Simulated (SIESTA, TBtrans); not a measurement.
## point contact of two Ir(111) tips, apexes (Ir and Ir) 2.74 Å apart as built, 3 x 3 cell (relaxed at zero bias, lead layers held): electron transport

The experiment to be met: low-temperature conductance histograms of Rh, Pd, Ir and Pt show a single peak, centred between 1.5 and 2.5 G0, taken as a one-atom contact (Quantum properties of atomic-sized conductors (review, 2002), arXiv cond-mat/0208239). Aim: how much does the transmission of point contact of two Ir(111) tips, apexes (Ir and Ir) 2.74 Å apart as built, 3 x 3 cell (relaxed at zero bias, lead layers held) hang on the level of theory, and what does each level cost? The current runs along the third cell vector; the first and last atoms are layers of the leads.

Calculated with SIESTA 5.4.2 and TBtrans 5.4.2; PBE, numerical atomic orbitals (SZP), PseudoDojo norm-conserving files converted to PSML; other levels are named step by step, in the first sound run; inputs show where later runs differ.

## Step 1: Starting point

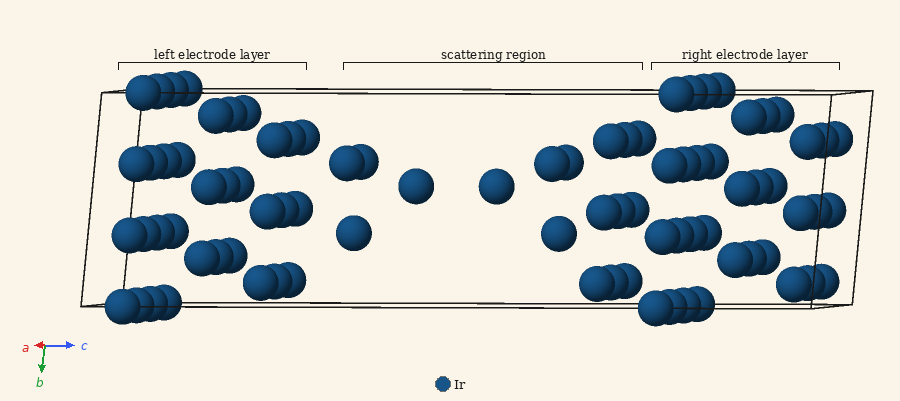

The cell as given, from the side, with the c axis across the page (iridium blue). Some periodic images of atoms are drawn too.

The cell holds 71 atoms: 71 Ir. Its edges and angles: a = 8.210 Å, b = 8.210 Å, c = 24.860 Å, α = 90.0°, β = 90.0°, γ = 60.0°. Regions: left electrode layer, 27 atoms (27 Ir); scattering region, 17 atoms (17 Ir); right electrode layer, 27 atoms (27 Ir). The structure's axis is c.

## Step 2: Relaxing the channel

The cell was put together by a script, and a conductance hangs on how the channel binds, so the channel relaxes first, in a cell of fixed length. The input lists the atoms that are held; the electrode layers are among them, since they must match the electrode run.

RELAX.fdf

```
SystemLabel RELAX
NumberOfAtoms 71
NumberOfSpecies 1
%block ChemicalSpeciesLabel
  1 77 Ir
%endblock ChemicalSpeciesLabel
LatticeConstant 1.0 Ang
%block LatticeVectors
  8.209510 0.000000 0.000000
  4.104755 7.109644 0.000000
  0.000000 0.000000 24.860021
%endblock LatticeVectors
AtomicCoordinatesFormat Ang
%block AtomicCoordinatesAndAtomicSpecies
  0.000000 0.000000 1.117173 1
  1.368252 2.369881 1.117173 1
  2.736503 4.739763 1.117173 1
  2.736503 0.000000 1.117173 1
  4.104755 2.369881 1.117173 1
  5.473006 4.739763 1.117173 1
  5.473006 0.000000 1.117173 1
  6.841258 2.369881 1.117173 1
  8.209510 4.739763 1.117173 1
  1.368252 0.789960 3.351518 1
  2.736503 3.159842 3.351518 1
  4.104755 5.529723 3.351518 1
  4.104755 0.789960 3.351518 1
  5.473006 3.159842 3.351518 1
  6.841258 5.529723 3.351518 1
  6.841258 0.789960 3.351518 1
  8.209510 3.159842 3.351518 1
  9.577761 5.529723 3.351518 1
  2.736503 1.579921 5.585864 1
  4.104755 3.949802 5.585864 1
  5.473006 6.319684 5.585864 1
  5.473006 1.579921 5.585864 1
  6.841258 3.949802 5.585864 1
  8.209510 6.319684 5.585864 1
  8.209510 1.579921 5.585864 1
  9.577761 3.949802 5.585864 1
  10.946013 6.319684 5.585864 1
  5.473006 4.739763 7.820209 1
  4.104755 2.369881 7.820209 1
  6.841258 2.369881 7.820209 1
  5.473006 3.159842 9.942838 1
  5.473006 3.159842 12.682838 1
  5.473006 4.739763 14.805466 1
  4.104755 2.369881 14.805466 1
  6.841258 2.369881 14.805466 1
  2.736503 1.579921 17.039811 1
  4.104755 3.949802 17.039811 1
  5.473006 6.319684 17.039811 1
  5.473006 1.579921 17.039811 1
  6.841258 3.949802 17.039811 1
  8.209510 6.319684 17.039811 1
  8.209510 1.579921 17.039811 1
  9.577761 3.949802 17.039811 1
  10.946013 6.319684 17.039811 1
  0.000000 0.000000 19.274157 1
  1.368252 2.369881 19.274157 1
  2.736503 4.739763 19.274157 1
  2.736503 0.000000 19.274157 1
  4.104755 2.369881 19.274157 1
  5.473006 4.739763 19.274157 1
  5.473006 0.000000 19.274157 1
  6.841258 2.369881 19.274157 1
  8.209510 4.739763 19.274157 1
  1.368252 0.789960 21.508503 1
  2.736503 3.159842 21.508503 1
  4.104755 5.529723 21.508503 1
  4.104755 0.789960 21.508503 1
  5.473006 3.159842 21.508503 1
  6.841258 5.529723 21.508503 1
  6.841258 0.789960 21.508503 1
  8.209510 3.159842 21.508503 1
  9.577761 5.529723 21.508503 1
  2.736503 1.579921 23.742848 1
  4.104755 3.949802 23.742848 1
  5.473006 6.319684 23.742848 1
  5.473006 1.579921 23.742848 1
  6.841258 3.949802 23.742848 1
  8.209510 6.319684 23.742848 1
  8.209510 1.579921 23.742848 1
  9.577761 3.949802 23.742848 1
  10.946013 6.319684 23.742848 1
%endblock AtomicCoordinatesAndAtomicSpecies
XC.Functional GGA
XC.Authors PBE
PAO.BasisSize SZP
PAO.EnergyShift 0.01 Ry
PAO.SplitNorm 0.15
Mesh.Cutoff 200 Ry
ElectronicTemperature 1000 K
Spin non-polarized
MaxSCFIterations 70
SCF.MustConverge true
SCF.DM.Tolerance 0.001
SCF.H.Tolerance 0.01 eV
SCF.Mixer.Method Pulay
SCF.Mixer.Weight 0.05
SCF.Mixer.History 10
WriteMullikenPop 1
%block kgrid.MonkhorstPack
  2 0 0 0.0
  0 2 0 0.0
  0 0 1 0.0
%endblock kgrid.MonkhorstPack
MD.TypeOfRun Broyden
MD.Steps 30
MD.MaxForceTol 0.06 eV/Ang
MD.MaxDispl 0.15 Ang
Geometry.Must.Converge false
WriteForces true
WriteMDXmol true
%block Geometry.Constraints
  atom [1 -- 27]
  atom [36 -- 71]
%endblock Geometry.Constraints
```

Run with:

```sh
> OMP_NUM_THREADS=1 mpirun -n 8 siesta RELAX.fdf > relax.out
```

The program printed:

```text
[set-up: chosen lines alone; mixer, timer, moment and ruler lines and repeats of a warning are left out throughout]
                           *  WELCOME TO SIESTA  *
reinit: Reading from file RELAX.fdf
reinit: System Label: RELAX
Semicore shell(s) with  8 electrons included in the valence for Ir
%block PAO.Basis                 # Define Basis set
# WARNING: This information might be incomplete!
Ir                    5                    # Species label, number of l-shells
 n=5   0   1                         # n, l, Nzeta
   2.552
   1.000
 n=6   0   1                         # n, l, Nzeta
   5.960
   1.000
 n=5   1   1                         # n, l, Nzeta
   3.009
   1.000
 n=6   1   1                         # n, l, Nzeta
   5.960
   1.000
 n=5   2   1                         # n, l, Nzeta
   4.830
   1.000
%endblock PAO.Basis
siesta: System type = bulk
initatomlists: Number of atoms, orbitals, and projectors:     71   923  2272
redata: Spin configuration                          = none
redata: Mesh Cutoff                                 =   200.0000 Ry
redata: Max. number of SCF Iter                     =       70
Total number of electrons:  1207.000000
siesta: k-grid: Number of k-points = 4
  [ 1 -- 27 ]
  [ 36 -- 71 ]
                        Begin Broyden opt. move =      0
Attempting to read DM from file... Failed...
InitMesh: MESH = 64 x 64 x 216 = 884736
InitMesh: Mesh cutoff (required, used) =   200.000   208.644 Ry
[...]
iscf     Eharris(eV)        E_KS(eV)     FreeEng(eV)     dDmax    Ef(eV) dHmax(eV)
   scf:    1  -221538.802155  -221495.200869  -221497.153725  1.925669  0.292190 79.261670
   scf:    2  -166829.159700  -205985.695056  -205987.197321  1.793358 -0.322506395.662966
   scf:    3  -221611.361971  -222232.480442  -222234.322364  1.604640 -0.073199 17.567912
   scf:    4  -221972.875758  -222169.605422  -222171.456744  0.088325 -0.137312 30.800934
   scf:    5  -222247.076874  -222249.628178  -222251.479187  0.097893 -0.240568 12.143269
   scf:    6  -222261.016503  -222263.489245  -222265.430665  0.118237 -0.689223  9.536581
   scf:    7  -222275.217861  -222272.355997  -222274.271333  0.102052 -0.806637  7.219458
   scf:    8  -222280.277011  -222280.698360  -222282.709533  0.156614 -1.594333  7.543582
   scf:    9  -222286.192465  -222284.434375  -222286.490284  0.056588 -1.612424  3.037722
   scf:   10  -222281.965113  -222284.633618  -222286.742839  0.074514 -1.698370  4.212177
   scf:   11  -222283.822207  -222285.659284  -222287.755836  0.056267 -1.721132  3.124599
   scf:   12  -222284.373195  -222285.935129  -222288.062996  0.072362 -1.729818  3.113750
[... 151 or more further cycles, with the geometry moves between them ...]
   scf:   12  -222291.372167  -222291.372360  -222293.354011  0.000201 -1.741149  0.013536
   scf:   13  -222291.372431  -222291.372402  -222293.354040  0.000309 -1.741462  0.004103
SCF Convergence by DM+H criterion
max |DM_out - DM_in|         :     0.0003094708
max |H_out - H_in|      (eV) :     0.0041027270
SCF cycle converged after 13 iterations
[...]
siesta: E_KS(eV) =          -222291.3724
[...]
Max    0.117743    constrained
[...]
[... cut ...]
[...]
outcoor: Relaxed atomic coordinates (Ang):
[...]
siesta: Final energy (eV):
siesta:  Band Struct. =  -38572.165945
siesta:       Kinetic =   62680.880748
siesta:       Hartree =  389273.152407
siesta:         Edftu =       0.000000
siesta:       Eso     =       0.000000
siesta:    Ext. field =       0.000000
siesta:         Exch. =  -39649.937598
siesta:         Corr. =   -2627.706412
siesta:     Bulk bias =       0.000000
siesta:   Exch.-corr. =  -42277.644010
siesta:  Ion-electron = -849627.104258
siesta:       Ion-ion =  217659.342729
siesta:       Ekinion =       0.000000
siesta: D3 dispersion =       0.000000
siesta:         Total = -222291.372384
siesta:         Fermi =      -1.740885
[...]
WARNING: BASIS_ENTHALPY and BASIS_HARRIS_ENTHALPY files are deprecated. They will be removed in future releases.
[...]
Job completed
Job completed
```

Wall time 15 min (8 MPI ranks of Arm Neoverse V1, shared host); peak memory 1.7 GiB.

Step by step:

```csv
step,energy less that of the first step (eV)
1,0.0000
2,-2.5411
3,-3.8099
5,-3.8351
6,-3.5517
7,-4.6983
8,-4.7232
10,-4.7513
11,-4.7524
12,-4.7553
```

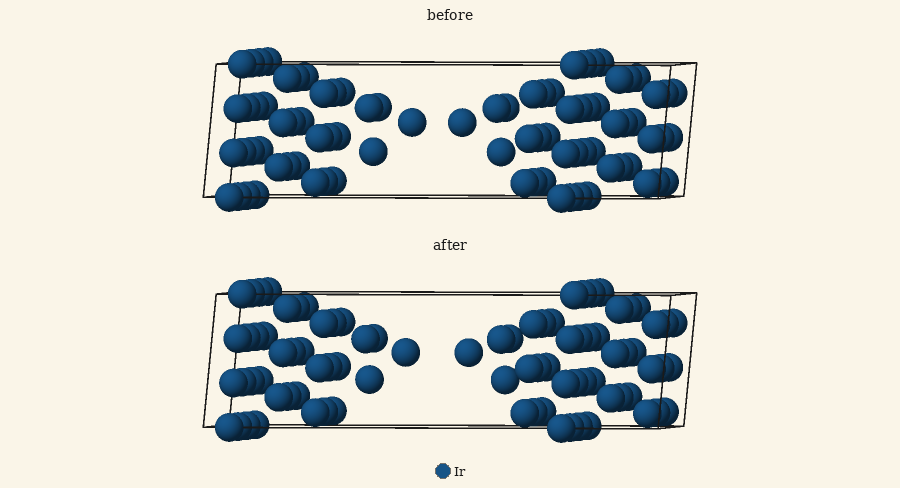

Before and after, at one scale.

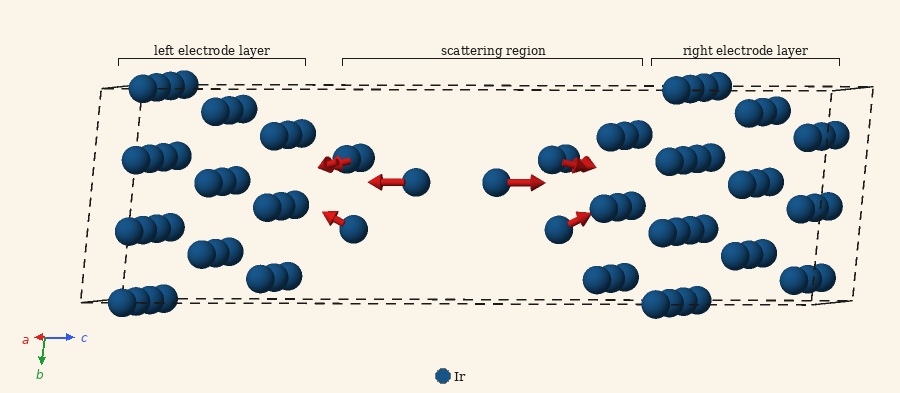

Displacements in the relaxation, exaggerated; the longest in the cell stands for 0.36 Å. Some periodic images of atoms are drawn too.

The atoms that moved most (Å):

```csv
atom,dx,dy,dz,length
Ir32,0.002,0.001,0.356,0.356
Ir31,0.000,0.000,-0.349,0.349
Ir33,0.001,-0.111,0.219,0.246
Ir35,-0.096,0.056,0.219,0.246
Ir34,0.098,0.057,0.218,0.246
Ir29,0.098,0.057,-0.206,0.235
Ir30,-0.097,0.057,-0.206,0.235
Ir28,0.001,-0.112,-0.206,0.235
```

Numbers from this step:

```
free energy                            : -222293.3545 eV
Fermi energy                           : -1.741 eV
orbitals                               : 923
largest force component on a free atom : 0.04160 eV/Å
geometry steps                         : 12
```

The path lists 10 of the run's 12 geometries, picked evenly, with step numbers rebuilt afterwards that can be off by one.

## Step 3: Bulk run of the lead

This step: PBE, numerical atomic orbitals (SZP), PseudoDojo norm-conserving files converted to PSML; periodic bulk run (SIESTA 5.4.2).

System of this step: principal layer of the lead. It takes space group Fm-3m (No. 225, cubic). Conventional cell: a = 3.870 Å, b = 3.870 Å, c = 3.870 Å, α = 90.00°, β = 90.00°, γ = 90.00°. Nearest to Ir lie 12 Ir at 2.74 Å.

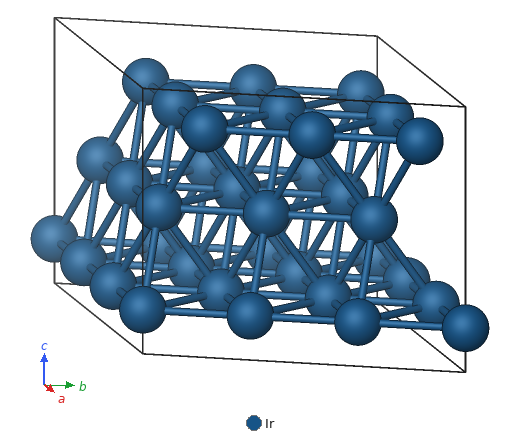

The cell of this step (iridium blue). Some periodic images of atoms are drawn too.

The half-infinite leads enter through self-energies, which come from the Hamiltonian of one bulk principal layer. This run also gives the lead's Fermi level, to which the junction is matched.

ELEC.fdf

```
SystemLabel ELEC
NumberOfAtoms 27
NumberOfSpecies 1
%block ChemicalSpeciesLabel
  1 77 Ir
%endblock ChemicalSpeciesLabel
LatticeConstant 1.0 Ang
%block LatticeVectors
  8.209510 0.000000 0.000000
  4.104755 7.109644 0.000000
  0.000000 0.000000 6.703037
%endblock LatticeVectors
AtomicCoordinatesFormat Ang
%block AtomicCoordinatesAndAtomicSpecies
  0.000000 0.000000 1.117173 1
  1.368252 2.369881 1.117173 1
  2.736503 4.739763 1.117173 1
  2.736503 0.000000 1.117173 1
  4.104755 2.369881 1.117173 1
  5.473006 4.739763 1.117173 1
  5.473006 0.000000 1.117173 1
  6.841258 2.369881 1.117173 1
  8.209510 4.739763 1.117173 1
  1.368252 0.789960 3.351518 1
  2.736503 3.159842 3.351518 1
  4.104755 5.529723 3.351518 1
  4.104755 0.789960 3.351518 1
  5.473006 3.159842 3.351518 1
  6.841258 5.529723 3.351518 1
  6.841258 0.789960 3.351518 1
  8.209510 3.159842 3.351518 1
  9.577761 5.529723 3.351518 1
  2.736503 1.579921 5.585864 1
  4.104755 3.949802 5.585864 1
  5.473006 6.319684 5.585864 1
  5.473006 1.579921 5.585864 1
  6.841258 3.949802 5.585864 1
  8.209510 6.319684 5.585864 1
  8.209510 1.579921 5.585864 1
  9.577761 3.949802 5.585864 1
  10.946013 6.319684 5.585864 1
%endblock AtomicCoordinatesAndAtomicSpecies
XC.Functional GGA
XC.Authors PBE
PAO.BasisSize SZP
PAO.EnergyShift 0.01 Ry
PAO.SplitNorm 0.15
Mesh.Cutoff 250 Ry
ElectronicTemperature 300 K
Spin non-polarized
MaxSCFIterations 200
SCF.MustConverge true
SCF.DM.Tolerance 0.0001
SCF.H.Tolerance 0.001 eV
SCF.Mixer.Method Pulay
SCF.Mixer.Weight 0.05
SCF.Mixer.History 10
WriteMullikenPop 1
%block kgrid.MonkhorstPack
  3 0 0 0.0
  0 3 0 0.0
  0 0 14 0.0
%endblock kgrid.MonkhorstPack
Diag.ParallelOverK true
TS.HS.Save true
TS.DE.Save true
```

Run with:

```sh
> OMP_NUM_THREADS=1 mpirun -n 8 siesta ELEC.fdf > periodic.lead.out
```

The program printed:

```text
[set-up: chosen lines alone; mixer, timer, moment and ruler lines and repeats of a warning are left out throughout]
                           *  WELCOME TO SIESTA  *
reinit: Reading from file ELEC.fdf
reinit: System Label: ELEC
Semicore shell(s) with  8 electrons included in the valence for Ir
%block PAO.Basis                 # Define Basis set
# WARNING: This information might be incomplete!
Ir                    5                    # Species label, number of l-shells
 n=5   0   1                         # n, l, Nzeta
   2.552
   1.000
 n=6   0   1                         # n, l, Nzeta
   5.960
   1.000
 n=5   1   1                         # n, l, Nzeta
   3.009
   1.000
 n=6   1   1                         # n, l, Nzeta
   5.960
   1.000
 n=5   2   1                         # n, l, Nzeta
   4.830
   1.000
%endblock PAO.Basis
siesta: System type = bulk
initatomlists: Number of atoms, orbitals, and projectors:     27   351   864
redata: Spin configuration                          = none
redata: Mesh Cutoff                                 =   250.0000 Ry
redata: Max. number of SCF Iter                     =      200
Total number of electrons:   459.000000
siesta: k-grid: Number of k-points = 68
Attempting to read DM from file... Failed...
InitMesh: MESH = 72 x 72 x 64 = 331776
InitMesh: Mesh cutoff (required, used) =   250.000   251.953 Ry
[...]
iscf     Eharris(eV)        E_KS(eV)     FreeEng(eV)     dDmax    Ef(eV) dHmax(eV)
   scf:    1   -85128.119299   -84538.612093   -84538.647588  1.927657  0.726131  5.908510
   scf:    2   -84542.249102   -84540.441088   -84540.477068  0.008780  0.592241  5.490027
   scf:    3   -84559.894202   -84552.306650   -84552.357839  0.101406 -1.131808  0.140757
   scf:    4   -84552.340603   -84552.324483   -84552.375478  0.001900 -1.097850  0.053878
   scf:    5   -84552.341105   -84552.332955   -84552.384002  0.002889 -1.102433  0.110611
   scf:    6   -84552.346416   -84552.341957   -84552.393074  0.003008 -1.048811  0.032382
   scf:    7   -84552.342581   -84552.342285   -84552.393379  0.000274 -1.052910  0.020839
   scf:    8   -84552.342399   -84552.342348   -84552.393484  0.000277 -1.057147  0.009508
   scf:    9   -84552.342343   -84552.342346   -84552.393484  0.000010 -1.057312  0.008951
   scf:   10   -84552.342374   -84552.342360   -84552.393498  0.000034 -1.058011  0.006999
mix: Pulay -- inversion failed, > SVD [rank/size] 5 / 9
   scf:   11   -84552.342359   -84552.342360   -84552.393498  0.000004 -1.058102  0.006770
   scf:   12   -84552.342407   -84552.342387   -84552.393520  0.000134 -1.060616  0.000123
   scf:   13   -84552.342387   -84552.342387   -84552.393520  0.000003 -1.060586  0.000020
SCF Convergence by DM+H criterion
max |DM_out - DM_in|         :     0.0000032695
max |H_out - H_in|      (eV) :     0.0000201152
SCF cycle converged after 13 iterations
[...]
siesta: E_KS(eV) =           -84552.3424
[...]
Max    0.000468    constrained
[...]
siesta: Final energy (eV):
siesta:  Band Struct. =  -14482.796468
siesta:       Kinetic =   23792.337469
siesta:       Hartree =   11076.299989
siesta:         Edftu =       0.000000
siesta:       Eso     =       0.000000
siesta:    Ext. field =       0.000000
siesta:         Exch. =  -15075.119579
siesta:         Corr. =   -1004.317054
siesta:     Bulk bias =       0.000000
siesta:   Exch.-corr. =  -16079.436634
siesta:  Ion-electron =  -48948.714593
siesta:       Ion-ion =  -54392.828619
siesta:       Ekinion =       0.000000
siesta: D3 dispersion =       0.000000
siesta:         Total =  -84552.342387
siesta:         Fermi =      -1.060586
[...]
WARNING: BASIS_ENTHALPY and BASIS_HARRIS_ENTHALPY files are deprecated. They will be removed in future releases.
[...]
Mulliken Atomic Populations:
Atom #   charge [q] valence [e]  Species
     1     0.000002   16.999998  Ir
     2     0.000002   16.999998  Ir
     3     0.000003   16.999997  Ir
     4     0.000002   16.999998  Ir
     5     0.000002   16.999998  Ir
     6     0.000002   16.999998  Ir
     7     0.000002   16.999998  Ir
     8     0.000003   16.999997  Ir
     9     0.000003   16.999997  Ir
    10    -0.000005   17.000005  Ir
    11    -0.000005   17.000005  Ir
    12    -0.000005   17.000005  Ir
    13    -0.000005   17.000005  Ir
    14    -0.000005   17.000005  Ir
    15    -0.000005   17.000005  Ir
    16    -0.000005   17.000005  Ir
    17    -0.000005   17.000005  Ir
    18    -0.000006   17.000006  Ir
    19     0.000003   16.999997  Ir
    20     0.000003   16.999997  Ir
    21     0.000003   16.999997  Ir
    22     0.000003   16.999997  Ir
    23     0.000003   16.999997  Ir
    24     0.000003   16.999997  Ir
    25     0.000003   16.999997  Ir
    26     0.000003   16.999997  Ir
    27     0.000003   16.999997  Ir
--------------------
 Total     0.000000
[...]
Job completed
Job completed
```

Elapsed: 31 s, on 8 MPI ranks; peak memory 1.6 GiB.

Numbers from this step:

| Item | Value |
| --- | --- |
| free energy | -84552.3935 eV |
| Fermi energy | -1.061 eV |
| orbitals | 351 |
| largest coupling past the next principal layer | 0 eV |

SIESTA lists orbital radii in bohr. The longest on the lead's atoms, 5.96 bohr, is 3.15 Å, so two such orbitals overlap up to 6.31 Å; the nearest atoms of layers two apart are 9.08 Å apart. The projectors of the pseudopotentials let the Hamiltonian reach a little farther than the overlap.

A principal layer may touch only the next one. The stored Hamiltonian has no element past the next layer.

[end of part 1 of 3]

[Logs are printed without paths, hosts, clocks, repeated set-up lines and the standing remarks that a program may print on its own settings, such as how far it seeks lower states.]

[Hosts, paths, dates, database ids (printed as entryN), source tags and the programs' standing remarks are cut or masked in the printed files.]

[The hand estimate by Mott's formula is printed only where it lies within 25 % of the full integral.]
